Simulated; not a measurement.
# La₃Ni₂O₇: which moments are parallel?

La₃Ni₂O₇ in the orthorhombic space group Cmcm. Collinear spins, PBEsol+U. Red arrows stand for moments up, blue ones for moments down; the arrows' direction in space is only a way to draw them. Other atoms are drawn small. Thin lines mark a cell that repeats in the calculation.

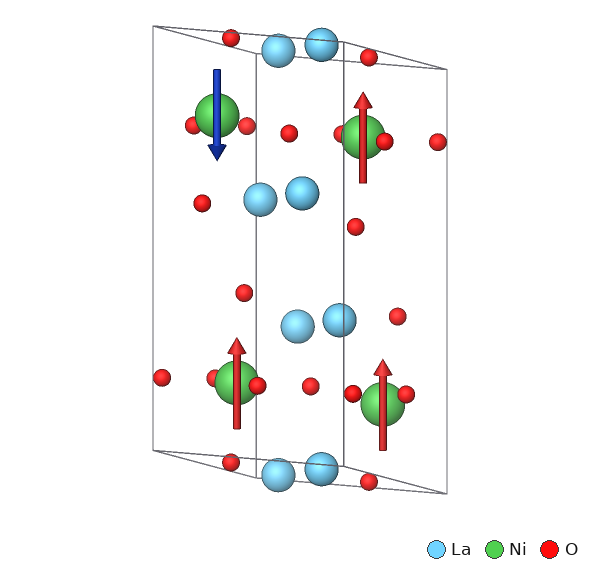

The Ni atoms carry 1.33 to 1.42 μB each, as the program attributes them to the atoms. The moments don't cancel: 2.94 μB remain in this cell. One run doesn't tell whether another order has a lower energy.

Cost of the run (SCF, PBEsol+U, spin-polarised, La3Ni2O7, 24 atoms, k-mesh 6×6×6, cutoff 420 eV): 16 s of wall time on 1 × NVIDIA GB200 with 32 threads of Arm Neoverse V2, shared host.
